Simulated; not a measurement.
# amorphous 59Ga2O3-41P2O5 (mol %): does DFT keep the structure that the potential made?

How the cell was made: 128 atoms (26 Fe, 18 P, 84 O) placed at random at 3.33 g/cm^3, melted at 5000 K for 10 ps at fixed volume with the Morse and Coulomb pair potential with partial charges (Pedone, Malavasi, Menziani, Cormack and Segre, J. Phys. Chem. B 110, 11780 (2006)). Quenched from 5000 K to 300 K at 100 K/ps and fixed volume, held 10 ps at zero pressure, then minimised at fixed cell. Then Fe was replaced by Ga and the cell scaled by 1.005 (the potential has no terms for the new elements, so the cell is a start for a DFT relaxation). It then ran for 0.12 ps of ab initio molecular dynamics with the program (revPBE, PAW, plane waves); the last two thirds are averaged (81 frames, mean temperature 420 K). Composition: Ga 20.3, P 14.1, O 65.6 atom %, 128 atoms, 4.100 g/cm³.

The question is how far the functional moves the structure, and what X-rays and neutrons would then show.

The step of 1 fs has to resolve the fastest vibration, that of the lightest atoms and stiffest bonds. The volume is fixed, since the run is too short for a cell to find its own. One k-point, Γ, is the usual economy for a cell of this size.

The totals are in Faber–Ziman form. Below 4 Å⁻¹ the partials are summed on the cell's own reciprocal vectors (from 0.55 Å⁻¹) and folded with a Gaussian of σ = 0.12 Å⁻¹; above it they are transforms of g(r) out to 7.8 Å, tapered over the last 40 %. The fold lowers sharp peaks, and with so few vectors their positions are good to about 0.1 Å⁻¹. X-rays take neutral-atom form factors, neutrons coherent lengths (Ga 7.288, P 5.13, O 5.8037 fm). G(r) = 4πrρ₀[g(r) − 1] carries the resolution of a Lorch-windowed transform up to 20 Å⁻¹. The patterns are simulated, not measured. The cell is small: beyond half the box only the part of each shell inside it is counted, and low-Q values rest on few vectors.

| pair | counted to (Å) | mean distance, DFT (Å) | neighbours, DFT |
| --- | --- | --- | --- |
| P–O | 1.98 | 1.56 | 4.00 |
| Ga–O | 2.68 | 2.03 | 5.40 |
| O–O | 3.72 | 2.95 | 11.53 |
| P–P | 3.42 | 2.99 | 0.44 |
| Ga–Ga | 4.12 | 3.41 | 5.04 |
| Ga–P | 3.84 | 3.29 | 3.49 |

Neighbours are of the second element around the first, counted to the first minimum of the DFT pair function.

```csv
Q (Å⁻¹),X-ray,neutron
1.0,0.00,0.16
1.3,-0.14,0.15
1.6,0.22,0.46
1.9,1.11,0.93
2.2,1.33,0.77
2.5,1.03,0.61
2.8,0.49,0.92
3.1,0.49,0.94
3.4,0.83,0.93
3.7,1.10,0.96
4.0,1.25,1.03
4.3,1.43,1.18
4.6,1.40,1.22
4.9,1.02,1.15
5.2,0.69,1.04
5.5,0.73,0.96
5.8,0.93,0.92
6.1,1.05,0.92
6.4,1.08,0.94
6.7,1.03,0.92
7.0,0.94,0.94
7.3,0.97,1.02
7.6,1.07,1.09
7.9,1.08,1.08
8.2,1.01,1.04
8.5,0.96,0.99
8.8,0.94,0.93
9.1,0.95,0.93
9.4,1.00,0.99
9.7,1.03,1.05
10.0,1.03,1.05
10.3,1.05,1.06
10.6,1.05,1.05
10.9,1.01,1.01
11.2,0.97,0.95
11.5,0.97,0.92
11.8,0.95,0.92
```

Maxima of G(r), r in Å (Å⁻²): X-ray: 1.95 (1.35), 3.31 (2.05), 4.27 (0.57), 5.98 (0.80), 6.78 (0.36); neutron: 1.55 (0.38), 1.95 (0.98), 2.60 (0.57), 3.27 (0.33), 4.20 (0.56), 6.08 (0.20).

Bonded neighbours (only these pairs count: cutoffs Ga–O 2.68 Å, P–O 1.98 Å): Ga: 4 6.9 %, 5 48 %, 6 42 %, 7 3.3 %; P: 4 100 %; O: 2 52 %, 3 42 %, 4 5.7 %. For Ga–O g doesn't fall to zero at the cutoff, so those shares hang on where it is put. Bridging oxygens per network former of four or fewer bonds: P: Q0 56 %, Q1 44 %. Oxygen by network formers bound (Si, B, P, Ge and Al count): none 19 %, one 76 %, two 4.8 %. O–P–O peak at 110°, O–Ga–O peak at 86° and Ga–O–Ga peak at 92°. These counts come from 15 frames.

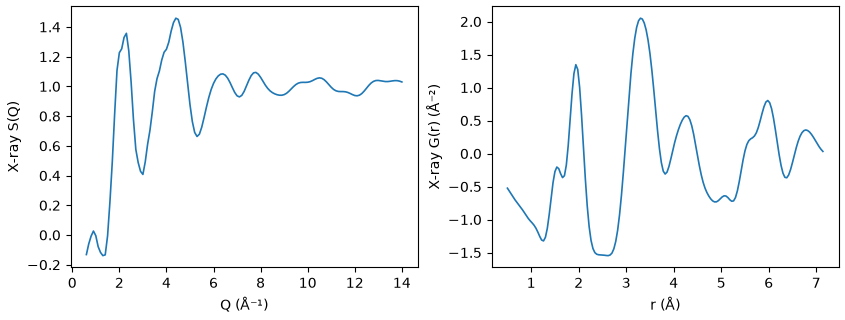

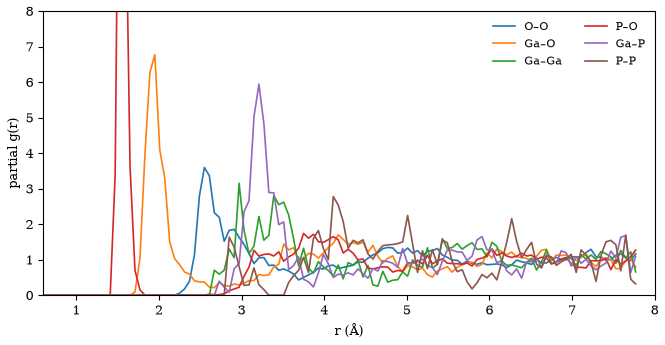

**Reading.** The run was started at 300 K and warmed, since the classical structure sheds energy on the DFT surface. Anions around each cation, with the position of the first peak: Ga 5.4 (Ga–O 1.93 Å, to 2.68 Å) and P 4.0 (P–O 1.54 Å, to 1.98 Å). The weights that differ most between the probes (X-ray, neutron): O–O 0.15 and 0.40, Ga–Ga 0.21 and 0.06 and Ga–P 0.14 and 0.06. So short a run can't rebuild the bonding pattern of the start.

Cost of the run (dynamics of 120 steps, revPBE, Ga13P9O42, 128 atoms, k-mesh 1×1×1, cutoff 420 eV): 60 min of wall time on 4 threads of Arm Neoverse N1, shared host.

[Logs are printed without paths, hosts, clocks, repeated set-up lines and the standing remarks that a program may print on its own settings, such as how far it seeks lower states.]
